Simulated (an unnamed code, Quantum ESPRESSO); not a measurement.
# BP (F-43m): from the cell to the phonon bands

Aim: the phonon dispersion of BP (F-43m), checked by a second program.

Program: Quantum ESPRESSO 7.5. Level of theory: DFT LDA, scalar-relativistic, plane waves, PseudoDojo norm-conserving pseudopotentials. Results are calculated unless marked as measured.

The experiments to compare with:

For BP, zinc blende (metal-flux-grown single crystal, 100 K), “Thermal expansion coefficients of high thermal conducting BAs and BP materials” (2019, arxiv:1906.04101) gives, by single-crystal XRD (Mo K-alpha): lattice constant a (cubic a at 100 K) 4.5383 ± 0.0008 Å.

“Boron phosphide under pressure: in situ study by Raman scattering and X-ray diffraction” (2015, arxiv:1505.05714) reports for BP, zinc blende, by Raman scattering, 514.5 nm, backscattering (synthetic BP; powder or crystal not specified, 300 K): Raman mode (TO at Gamma (T2), ambient spectrum) 794 cm⁻¹ [very weak band; the pressure fit in the same paper quotes about 797 cm-1].

This is a report of a sequence of runs, with most program output left out.

## Step 1: The starting structure

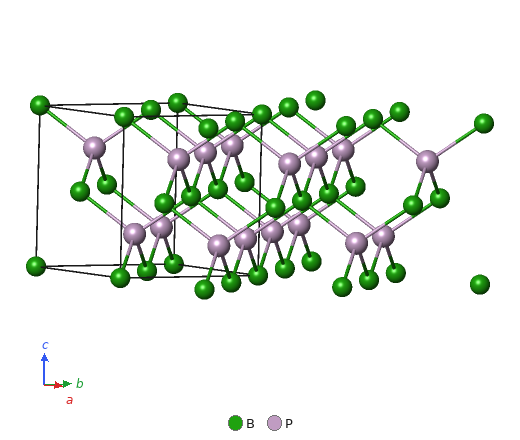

The cell as given, slightly off an axis (boron green, phosphorus pink). 2×2×1 cells are drawn. This picture shows the conventional cell, with its axes. Bonds to atoms that aren't drawn are left out. Some periodic images of atoms are drawn too.

## Step 2: A first look

A cheap run with smearing and empty bands tells whether the crystal has a gap, which decides between fixed occupations and smearing later on.

File probe.in:

```
 &control
    calculation='scf',
    prefix='x',
    outdir='./tmp',
    pseudo_dir='./pseudo',
    tprnfor=.true.,
    tstress=.true.,
    verbosity='high',
 /
 &system
    ibrav=0,
    nat=2,
    ntyp=2,
    ecutwfc=76.0,
    occupations='smearing',
    smearing='gaussian',
    degauss=0.01,
 /
 &electrons
    conv_thr=1.0d-07,
    mixing_beta=0.7,
    electron_maxstep=100,
 /
ATOMIC_SPECIES
 B      10.8100  B.upf
 P      30.9738  P.upf
CELL_PARAMETERS angstrom
    -2.269000000    0.000000000    2.269000000
     0.000000000    2.269000000    2.269000000
    -2.269000000    2.269000000    0.000000000
ATOMIC_POSITIONS crystal
 B      0.000000000   0.000000000   0.000000000
 P      0.250000000   0.250000000   0.250000000
K_POINTS automatic
 6 6 6 0 0 0
```

On the command line:

```console
OMP_NUM_THREADS=1 mpirun -n 8 pw.x -nk 8 -in probe.in > probe.out
```

The job ended (8 MPI ranks of Intel Xeon at 2.70GHz, shared host).

Numbers from this step:

| Quantity | Value |
| --- | --- |
| volume per atom | 11.68 Å³ |
| pressure | -5.467 GPa |
| gap on the k-mesh | 1.315 eV |

A gap of 1.3 eV opens on this mesh, so the crystal is taken as an insulator; the start stands at -5.5 GPa.

## Step 3: Relaxing the cell and atoms

The harmonic expansion starts where the forces on the atoms vanish, and stress shifts the frequencies, so cell and atoms are relaxed with tight thresholds.

File relax.in:

```
 &control
    calculation='vc-relax',
    prefix='x',
    outdir='./tmp',
    pseudo_dir='./pseudo',
    tprnfor=.true.,
    tstress=.true.,
    forc_conv_thr=2.0d-05,
    etot_conv_thr=1.0d-07,
    nstep=40,
 /
 &system
    ibrav=0,
    nat=2,
    ntyp=2,
    ecutwfc=76.0,
    occupations='fixed',
    nbnd=6,
 /
 &electrons
    conv_thr=1.0d-11,
    mixing_beta=0.7,
    electron_maxstep=100,
 /
 &ions
 /
 &cell
    press_conv_thr=0.2,
 /
ATOMIC_SPECIES
 B      10.8100  B.upf
 P      30.9738  P.upf
CELL_PARAMETERS angstrom
    -2.269000000    0.000000000    2.269000000
     0.000000000    2.269000000    2.269000000
    -2.269000000    2.269000000    0.000000000
ATOMIC_POSITIONS crystal
 B      0.000000000   0.000000000   0.000000000
 P      0.250000000   0.250000000   0.250000000
K_POINTS automatic
 12 12 12 0 0 0
```

On the command line:

```console
OMP_NUM_THREADS=1 mpirun -n 8 pw.x -nk 8 -in relax.in > relax.out
```

The steps of the relaxation:

```csv
step,energy less that of the first step (eV),largest force (eV/Å),pressure (GPa),volume (Å³)
1,0.0000,0.0000,-5.59,23.36
2,-0.0137,0.0000,-0.93,22.70
3,-0.0140,0.0000,0.04,22.58
4,-0.0140,0.0000,0.00,22.58
5,-0.0138,0.0000,-0.01,22.58
```

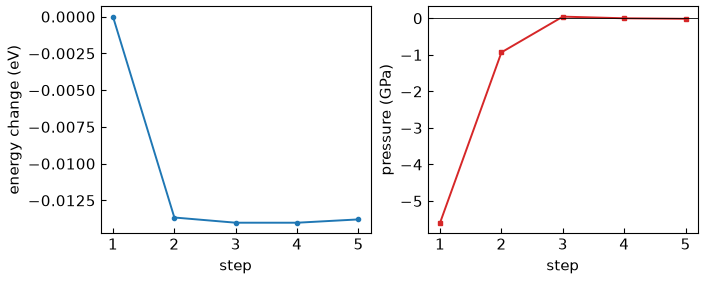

Energy and pressure along the relaxation.

```csv
"conventional cell, symmetrised",before,after,change
a (Å),4.538,4.487,-1.1 %
b (Å),4.538,4.487,-1.1 %
c (Å),4.538,4.487,-1.1 %
volume (Å³/atom),11.68,11.29,-3.3 %
```

Final coordinates:

```xyz
2
Lattice="-2.2434 0.0000 2.2434 0.0000 2.2434 2.2434 -2.2434 2.2434 0.0000" Properties=species:S:1:pos:R:3 pbc="T T T"
B     0.0000    0.0000    0.0000
P    -1.1217    1.1217    1.1217
```

The last row of the table of steps is pw.x's closing run on a basis chosen anew for the final cell, so its energy can jump.

This step gave:

```yaml
volume_per_atom: 11.29 Å³
pressure: -0.01400 GPa
gap_on_the_k_mesh: 1.157 eV
```

The volume changes by -3.3 % from the cell with which this run began.

## Step 4: Self-consistent run for the response

Perturbation theory inherits every error of the wavefunctions, so the threshold is set near the limit of the arithmetic. With a gap, occupations are fixed, which also allows the response to an electric field.

File scf.in:

```
 &control
    calculation='scf',
    prefix='x',
    outdir='./tmp',
    pseudo_dir='./pseudo',
    tprnfor=.true.,
    tstress=.true.,
 /
 &system
    ibrav=0,
    nat=2,
    ntyp=2,
    ecutwfc=76.0,
    occupations='fixed',
    nbnd=6,
 /
 &electrons
    conv_thr=1.0d-12,
    mixing_beta=0.7,
    electron_maxstep=100,
 /
ATOMIC_SPECIES
 B      10.8100  B.upf
 P      30.9738  P.upf
CELL_PARAMETERS angstrom
    -2.243406875    0.000000000    2.243406875
     0.000000000    2.243406875    2.243406875
    -2.243406875    2.243406875    0.000000000
ATOMIC_POSITIONS crystal
 B      0.000000000   0.000000000   0.000000000
 P      0.250000000   0.250000000   0.250000000
K_POINTS automatic
 12 12 12 0 0 0
```

On the command line:

```console
OMP_NUM_THREADS=1 mpirun -n 8 pw.x -nk 8 -in scf.in > scf.out
```

Hardware: 8 MPI ranks.

The cell stands at -0.014 GPa, close enough for phonons.

## Step 5: Phonons on a q mesh

Linear response treats each wavevector in the unit cell, with no supercell; the 4×4×4 mesh fixes the range of the force constants to be had.

File ph.in:

```
phonons
 &inputph
    prefix='x',
    outdir='./tmp',
    fildyn='x.dyn',
    tr2_ph=1.0d-18,
    epsil=.true.,
    ldisp=.true.,
    nq1=4,
    nq2=4,
    nq3=4,
 /
```

On the command line:

```console
OMP_NUM_THREADS=1 mpirun -n 8 ph.x -nk 8 -in ph.in > ph.out
```

Hardware: 8 MPI ranks.

Numbers from this step:

| Property | Result |
| --- | --- |
| miss of the charge sum rule | 0.003640 e |
| largest acoustic frequency at the zone centre before the sum rule | -0.65 cm⁻¹ |
| highest optical zone-centre mode (no LO-TO term) | 821.4 cm⁻¹ |
| lowest optical zone-centre mode | 821.4 cm⁻¹ |
| mean high-frequency dielectric constant | 9.159 |
| largest Born charge in size (third of the trace) | 0.6457 e |
| lowest mode on the q mesh (acoustic ones at the zone centre apart) | 179.0 cm⁻¹ |

Frequencies (cm⁻¹) at each irreducible wavevector; negative means imaginary. Frequencies by wavevector:

```csv
q (fractions),star,mode 1,mode 2,mode 3,mode 4,mode 5,mode 6
0 0 0,1,-0.65,-0.65,-0.65,821.4,821.4,821.4
0 0 0.25,8,179,179,352.3,795.1,795.1,810.7
0 0 -0.5,4,223.8,223.8,518.1,776,782.9,782.9
0 0.25 0.25,6,241.2,241.2,368.2,766.1,766.1,823.7
0 0.25 -0.5,24,284.8,367.8,465.4,718.5,747.2,805.8
0 0.25 -0.25,12,263,358.1,418.9,730.4,758.7,807.8
0 -0.5 -0.5,3,313,313,536.9,729.9,729.9,804.4
0.25 -0.5 -0.25,6,370.6,417.7,444.4,684,730,802.3
```

Born charge (rows field, columns displacement), before the sum rule (e), principal values of the symmetric part by kind of site:

```csv
atom,atoms with these values,low,middle,high,mean
B1,1,-0.6457,-0.6457,-0.6457,-0.6457
P2,1,0.6421,0.6421,0.6421,0.6421
```

In full for B1:

```
-0.6457  0.0000  0.0000
 0.0000 -0.6457  0.0000
 0.0000  0.0000 -0.6457
```

High-frequency dielectric tensor:

```
9.16 0.00 0.00
0.00 9.16 0.00
0.00 0.00 9.16
```

The acoustic modes at Γ come out as far as 0.7 cm⁻¹ from zero, where they should vanish, a small numerical error; the Born charges miss their sum rule by 0.0036 e, which is good.

## Step 6: Force constants in real space

The dynamical matrices of the mesh are Fourier-transformed to force constants in real space, after the long-range dipole part is taken out.

File q2r.in:

```
 &input
    fildyn='x.dyn',
    zasr='crystal',
    flfrc='x.fc',
 /
```

On the command line:

```console
q2r.x < q2r.in > q2r.out
```

## Step 7: Interpolated phonon bands

From the force constants any wavevector is cheap; points of the mesh come back as solved, but for the sum rule and, in polar crystals, the LO-TO term at Γ; the rest is interpolation.

File matdyn.in:

```
 &input
    asr='crystal',
    flfrc='x.fc',
    flfrq='x.freq',
    flvec='x.modes',
    q_in_band_form=.true.,
    q_in_cryst_coord=.true.,
 /
8
  0.0000000   0.0000000   0.0000000  12  ! GAMMA
  0.0000000   0.5000000   0.5000000  12  ! X
  0.0000000   0.6250000   0.3750000   1  ! U
 -0.3750000   0.3750000   0.0000000  12  ! K
  0.0000000   0.0000000   0.0000000  12  ! GAMMA
  0.0000000   0.5000000  -0.0000000  12  ! L
 -0.2500000   0.5000000   0.2500000  12  ! W
  0.0000000   0.5000000   0.5000000   1  ! X
```

On the command line:

```console
matdyn.x -in matdyn.in > matdyn.out
```

Read from the output:

```
lowest frequency on the path : 0 cm⁻¹
```

Matdyn.x, sum rule crystal. Phonon branches along the path, in cm⁻¹:

```csv
point,branch 1,branch 2,branch 3,branch 4,branch 5,branch 6
Γ,0,0,0,821,821,829
X,313,313,537,730,730,804
U,310,405,480,692,734,809
jump to K,310,405,480,692,734,809
Γ,0,0,0,821,821,829
L,224,224,518,776,783,783
W,371,418,444,684,730,802
X,313,313,537,730,730,804
```

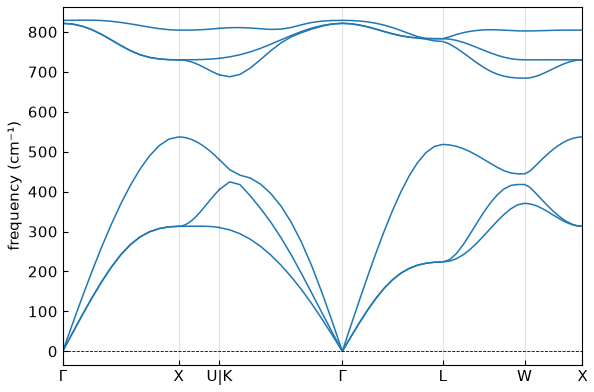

Phonon branches along the path.

All branches are real along the path.

## Step 8: Density of states

Sums over the zone need many more wavevectors than were solved, so the interpolation is sampled on a dense mesh.

File matdyn.in:

```
 &input
    asr='crystal',
    flfrc='x.fc',
    dos=.true.,
    fldos='x.dos',
    nk1=17,
    nk2=17,
    nk3=17,
    deltaE=1.0,
 /
```

On the command line:

```console
matdyn.x -in matdyn.in > matdyn.out
```

This step gave:

```yaml
share_of_modes_beyond_3i_cm_minus1_on_the_dense_interpolated_mesh: 0
zero_point_energy_per_atom: 102.8 meV
heat_capacity_at_300_k: 14.48 J/(mol atoms K)
vibrational_entropy_at_300_k: 9.869 J/(mol atoms K)
```

The phonon density of states has structure finer than the step of the table below, so its rows give means over 50 cm⁻¹, whole bins alone (the curve runs from 0 to 830 cm⁻¹). Peaks (cm⁻¹: height): total 315.0: 0.0165, 735.0: 0.0332, 805.0: 0.119; B 735.0: 0.0274, 805.0: 0.105; P 315.0: 0.0135, 465.0: 0.0135, 735.0: 0.00577, 805.0: 0.0139.

Tetrahedra. Table of phonon density of states by wavenumber; means over each step; values in 1/cm⁻¹/cell:

```csv
wavenumber (cm⁻¹),total,B,P
50,1.1e-4,2.9e-5,7.8e-5
100,5.6e-4,1.4e-4,4.2e-4
150,0.00150,3.7e-4,0.00113
200,0.00400,9.3e-4,0.00307
250,0.00987,0.00214,0.00773
300,0.0134,0.00254,0.0108
350,0.00926,0.00148,0.00778
400,0.00672,9.2e-4,0.00580
450,0.00959,6.7e-4,0.00893
500,0.00490,1.8e-4,0.00472
550,1.1e-4,1.5e-6,1.1e-4
600,0,0,0
650,0,0,0
700,0.00851,0.00794,5.7e-4
750,0.0237,0.0193,0.00439
800,0.0269,0.0226,0.00427
```

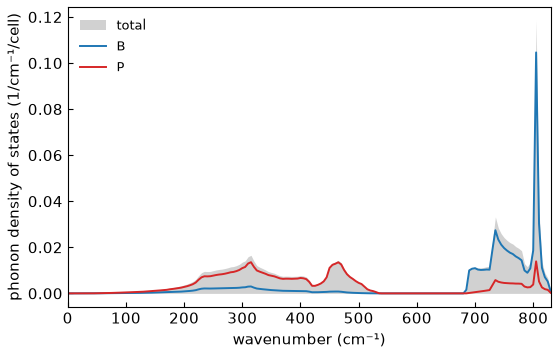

Phonon density of states against wavenumber.

Harmonic thermodynamic functions per atom, summed over the density of states scaled to three modes an atom; melting is ignored. Thermodynamic functions:

```csv
T (K),F_vib (meV/atom),S (J/mol-atom/K),C_V (J/mol-atom/K)
0,102.8,0,0
50,102.7,0.097,0.367
100,102.5,1.023,2.91
200,99.5,5.045,9.351
300,91.78,9.869,14.48
400,79.1,14.53,17.83
500,61.81,18.75,19.92
600,40.39,22.51,21.25
700,15.3,25.86,22.13
800,-13.08,28.85,22.73
900,-44.41,31.56,23.17
1000,-78.41,34.02,23.49
```

At 300 K the heat capacity has reached 58 % of the Dulong-Petit value.

## Step 9: Modes with the sum rule

A rigid shift of the crystal must cost nothing, but grids and finite bases break this; the acoustic sum rule is imposed before the matrix is diagonalised again. With Born charges the intensities follow, and the static dielectric tensor.

File dynmat.in:

```
 &input
    fildyn='x.dyn1',
    asr='simple',
    fileig='dynmat.eig',
    lperm=.true.,
 /
```

On the command line:

```console
dynmat.x -in dynmat.in > dynmat.out
```

Hardware: 1 thread.

Numbers from this step:

```
mean static dielectric constant : 9.326
```

Unit eigenvectors of the mass-weighted matrix after the sum rule; no LO-TO term. Modes at Γ, with each element's share of the kinetic energy:

```csv
mode,frequency (cm⁻¹),symmetry,B %,P %
1,0.0,acoustic,26,74
2,0.0,acoustic,26,74
3,0.0,acoustic,26,74
4,821.4,T2,74,26
5,821.4,T2,74,26
6,821.4,T2,74,26
```

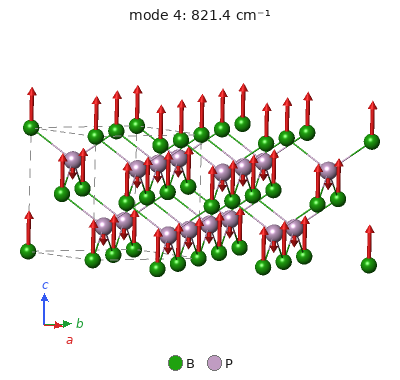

Displacement patterns of mode 4 at Γ; arrows are exaggerated. Bonds to atoms that aren't drawn are left out. 2×2×1 conventional cells are drawn. Some periodic images of atoms are drawn too.

Degenerate modes summed, no LO-TO term. Lines of the infrared spectrum (strongest = 100):

```csv
position (cm⁻¹),lines merged,label,"IR intensity, relative"
821,3,T2,100
```

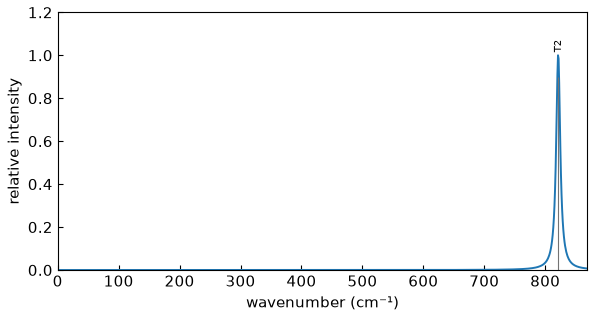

The infrared spectrum, broadened with Lorentzians of width 8 cm⁻¹; bars mark the lines.

Static dielectric tensor (ions relaxed, fixed cell):

```
9.33 0.00 0.00
0.00 9.33 0.00
0.00 0.00 9.33
```

The rule moves no optical mode by more than 0.1 cm⁻¹.

## Step 10: Sum rules set otherwise (asr crystal)

The rule can be imposed in more than one way; the choices should agree where the raw error is small.

File dynmat.in:

```
 &input
    fildyn='x.dyn1',
    asr='crystal',
    fileig='dynmat.eig',
    lperm=.true.,
 /
```

On the command line:

```console
dynmat.x -in dynmat.in > dynmat.out
```

Zone-centre frequencies as printed; negative means imaginary. Modes:

```csv
mode,frequency (cm⁻¹)
1,0
2,0
3,0
4,821.4
5,821.4
6,821.4
```

Against the first rule no mode moves by more than 0.1 cm⁻¹.

## Step 11: Sum rules set otherwise (asr no)

Without the rule the raw error of the acoustic modes shows.

File dynmat.in:

```
 &input
    fildyn='x.dyn1',
    asr='no',
    fileig='dynmat.eig',
    lperm=.true.,
 /
```

On the command line:

```console
dynmat.x -in dynmat.in > dynmat.out
```

Hardware: 1 thread.

Read from the output:

```
mean static dielectric constant : 9.327
```

Zone-centre frequencies as printed; negative means imaginary. Modes:

```csv
mode,frequency (cm⁻¹)
1,-0.65
2,-0.65
3,-0.65
4,821.4
5,821.4
6,821.4
```

Against the first rule no mode moves by more than 0.7 cm⁻¹.

## Step 12: The LO-TO splitting (1 0 0)

A longitudinal polar mode sets up a macroscopic field that stiffens it; the term hangs on the direction from which q goes to zero.

File dynmat.in:

```
 &input
    fildyn='x.dyn1',
    asr='simple',
    fileig='dynmat.eig',
    q(1)=1.0,
    q(2)=0.0,
    q(3)=0.0,
 /
```

On the command line:

```console
dynmat.x -in dynmat.in > dynmat.out
```

Numbers from this step:

```
highest mode moved by the LO-TO term : 828.8 cm⁻¹
```

Zone-centre frequencies as printed; negative means imaginary. Modes:

```csv
mode,frequency (cm⁻¹)
1,0
2,0
3,0
4,821.4
5,821.4
6,828.8
```

The field moves one mode, from 821 to 829 cm⁻¹; the others stay.

## Step 13: The dispersion under another sum rule (asr all)

The sum rule corrects the force constants themselves, so it can shift branches at any wavevector, low ones most.

File matdyn.in:

```
 &input
    asr='all',
    flfrc='x.fc',
    flfrq='x.freq',
    flvec='x.modes',
    q_in_band_form=.true.,
    q_in_cryst_coord=.true.,
 /
8
  0.0000000   0.0000000   0.0000000   8  ! GAMMA
  0.0000000   0.5000000   0.5000000   8  ! X
  0.0000000   0.6250000   0.3750000   1  ! U
 -0.3750000   0.3750000   0.0000000   8  ! K
  0.0000000   0.0000000   0.0000000   8  ! GAMMA
  0.0000000   0.5000000  -0.0000000   8  ! L
 -0.2500000   0.5000000   0.2500000   8  ! W
  0.0000000   0.5000000   0.5000000   1  ! X
```

On the command line:

```console
matdyn.x -in matdyn.in > matdyn.out
```

At the labelled points the branches move by no more than 0.1 cm⁻¹. The log warns that this rule wants the long-range part of the force constants stored apart (write_lr, read_lr) in a polar crystal, which was not done.

## Step 14: A second program

A second program on the same cell, potentials, cutoff and meshes tests the implementation of the phonon response, not its convergence. Its field response is summed in its own way. Its k mesh is centred on Γ.

This step: DFT LDA, scalar-relativistic, plane waves, PseudoDojo norm-conserving pseudopotentials (unnamed code).

File input.yaml:

```yaml
crystal:
  lattice:
    - [-2.243406875, 0.0, 2.243406875]
    - [0.0, 2.243406875, 2.243406875]
    - [-2.243406875, 2.243406875, 0.0]
  atoms:
    - { symbol: B, position: [0.0, 0.0, 0.0] }
    - { symbol: P, position: [0.25, 0.25, 0.25] }
kpoints:
  mp_grid: { grid: [12, 12, 12] }
hamiltonian:
  xc: lda
  pseudopotentials: { kind: nc, accuracy: standard }
scf:
  occupations: { method: fixed }
output:
  eigenvalues: true
basis:
  ecutwfc: 1034.033
phonons:
  method: dfpt
  dielectric: true
  rigid_motions: translations
  qmesh: [4, 4, 4]
  temperatures: { t_max: 1000, t_step: 50 }
  qpath:
    path:
      - [[0.0, 0.0, 0.0], [0.0, 0.5, 0.5], [0.0, 0.625, 0.375]]
      - [[-0.375, 0.375, 0.0], [0.0, 0.0, 0.0], [0.0, 0.5, 0.0], [-0.25, 0.5, 0.25], [0.0, 0.5, 0.5]]
    npoints: 12
```

On the command line:

```console
dft run input.yaml --threads 8 --pin off --max-ram 16384MiB --backend cpu --events-out ev --progress --plain --runs-dir out
```

Elapsed: 93 s, on 8 threads; peak memory 2.5 GiB.

Read from the output:

```
sum-rule residual before enforcement             : 6.03e-5 eV/Å²
miss of the charge sum rule                      : 1.05e-5 e
estimated error of the dielectric tensor         : 0.02616
estimated error of the Born charges              : 0.005329 e
mean frequency                                   : 553.4 cm⁻¹
Debye temperature (second moment)                : 1110 K
logarithmic mean frequency                       : 498.4 cm⁻¹
mean high-frequency dielectric constant          : 9.137
largest Born charge in size (third of the trace) : 0.6438 e
mean static dielectric constant                  : 9.304
zero-point energy per atom                       : 102.9 meV
heat capacity at 300 K                           : 14.46 J/(mol atoms K)
vibrational entropy at 300 K                     : 9.861 J/(mol atoms K)
```

Transverse modes. Infrared lines, with heights relative to the strongest:

```csv
position (cm⁻¹),label,"IR intensity ((D/Å)²/amu), degenerate modes summed, relative"
821,T2,100
```

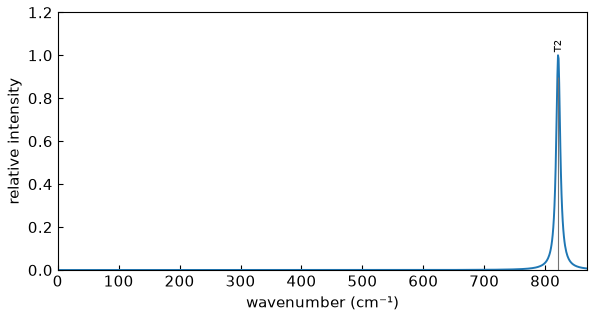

The infrared spectrum, broadened with Lorentzians of width 8 cm⁻¹; bars mark the lines.

## Step 15: Side by side: QE PseudoDojo and the unnamed code, PseudoDojo

Numbers from this step:

- root-mean-square difference: 0 cm⁻¹
- largest difference: 0.01 cm⁻¹
- root-mean-square difference on the path: 0 cm⁻¹
- largest difference on the path: 0.1 cm⁻¹

[end of part 1 of 2]

[Host names and launcher messages were left out of these logs when they were recorded.]

[Logs are printed without paths, hosts, clocks, repeated set-up lines and the standing remarks that a program may print on its own settings, such as how far it seeks lower states.]

[Hosts, paths, dates, database ids (printed as entryN), source tags and the programs' standing remarks are cut or masked in the printed files.]
